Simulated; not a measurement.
Atomic calculation, with input and output: Cd⁴⁺

Cd⁴⁺ (Z = 48, 44 electrons) in the configuration [Ar] 3d10 4s2 4p5 4d9 (high spin). Computed at this level: scalar-relativistic Kohn-Sham, LDA (Slater exchange, Perdew-Wang correlation), spin-polarised, spherical densities, finite nucleus (the in-house radial solver).

### Input
```
Z 48
configuration [Ar] 3d10 4s2 4p5 4d9
relativity scalar-relativistic
functional lda,pw
spin polarised
nucleus finite rms 4.6087 fm
c 137.035999084
```

Energies in input and log are in hartree, lengths in bohr (the nuclear radius in fm).

### Output
```
1s      1   1.0000        -975.75162734
2s      1   1.0000        -146.71443191
2p      1   3.0000        -131.96038715
3s      1   1.0000         -29.05078444
3p      1   3.0000         -24.20897485
3d      1   5.0000         -16.60462577
4s      1   1.0000          -5.94669679
4p      1   3.0000          -4.49438483
4d      1   5.0000          -2.37167664
1s      2   1.0000        -975.74098986
2s      2   1.0000        -146.69834541
2p      2   3.0000        -131.94365470
3s      2   1.0000         -29.03327167
3p      2   3.0000         -24.18993729
3d      2   5.0000         -16.58353621
4s      2   1.0000          -5.87522353
4p      2   2.0000          -4.42497704
4d      2   4.0000          -2.31170663
Etot -5583.008632731664
Ekin 5807.955278340569
Encl -13413.613870530127
Eh 2169.9592514858655
Exc -147.30929202797023
err 3.939085835346095e-09
it 14
```

### Orbitals

```
orbital  occupation  energy (eV)  ⟨r⟩ (bohr)  outer maximum (bohr)
  1s up           1     −26551.6     0.03043                0.0197
1s down           1     −26551.3     0.03043                0.0197
  2s up           1      −3992.3      0.1318                 0.111
2s down           1      −3991.9      0.1318                 0.111
  2p up           3      −3590.8      0.1149                0.0890
2p down           3      −3590.4      0.1149                0.0890
  3s up           1     −790.512      0.3589                 0.324
3s down           1     −790.036      0.3588                 0.324
  3p up           3     −658.760      0.3575                 0.317
3p down           3     −658.242      0.3574                 0.317
  3d up           5     −451.835      0.3348                 0.265
3d down           5     −451.261      0.3347                 0.265
  4s up           1     −161.818      0.8682                 0.791
4s down           1     −159.873      0.8689                 0.791
  4p up           3     −122.298      0.9387                 0.838
4p down           2     −120.410      0.9407                 0.838
  4d up           5      −64.537       1.140                 0.949
4d down           4      −62.905       1.149                 0.952
```

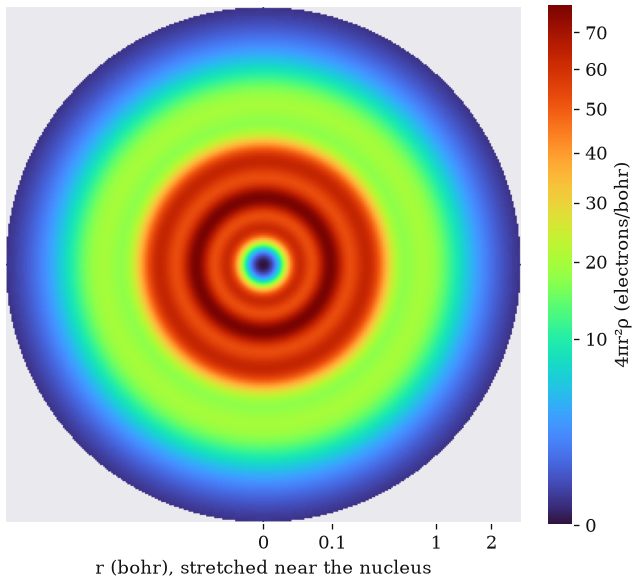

*The radial density 4πr²ρ as a disc about the nucleus, with the radius drawn as r to the power 0.4.*

There are 4 maxima, at r = 0.0213, 0.0945, 0.281 and 0.833 bohr, parted by minima at 0.0421, 0.184 and 0.624 bohr, inside which lie 2.0, 11.2 and 29.1 electrons.

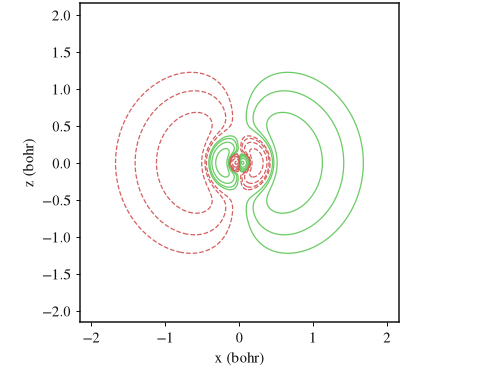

*The 4p(x) orbital of up spin. The radial function comes from the spherical calculation and is multiplied by a real spherical harmonic; the overall sign is chosen so that the largest lobe of P(r) is positive; at the scalar-relativistic level it is the large component. In the xz plane through the nucleus, contours of ψ are drawn, solid for positive and dashed for negative values, each about twice the one before.*

It has the nodal plane yz and 2 radial nodes, at r = 0.136 and 0.430 bohr. The outermost maximum of P² lies at 0.838 bohr, ⟨r⟩ = 0.939 bohr, 90 % of the charge lies within 1.38 bohr, and the eigenvalue is −122.3 eV, with 3 electrons in the shell for this spin.

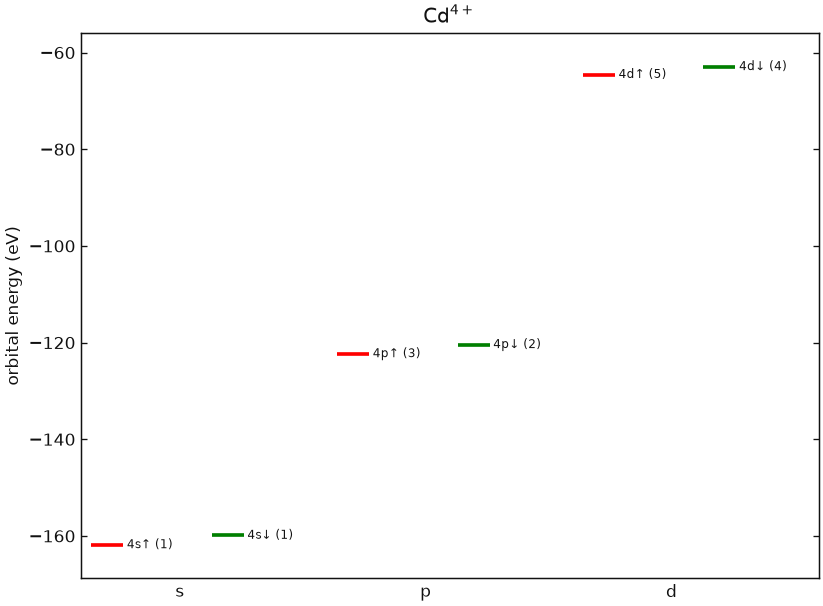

*The outer levels are drawn by angular momentum (occupations in brackets, up spins at the left of each column and down spins at the right).*

The highest occupied level is 4d down at −62.9 eV. The highest 4 occupied levels, from the top down, are 4d down (−62.9 eV), 4d up (−64.5 eV), 4p down (−120.4 eV), 4p up (−122.3 eV). The largest exchange splitting (down less up) among the shells drawn in both spins is that of 4s, 1.94 eV.

### Summary

```tsv
quantity	value
outcome	converged
total energy	−5583.0086 hartree
kinetic energy	5807.9553 hartree
electron–nucleus energy	−13413.6139 hartree
Hartree energy	2169.9593 hartree
exchange–correlation energy	−147.309292 hartree
radius at density 0.001 e/bohr³	2.86 bohr
SCF iterations	14
hardware	1 CPU thread, shared host
```

The run behind this took 0.17 s on one thread (processor not recorded).
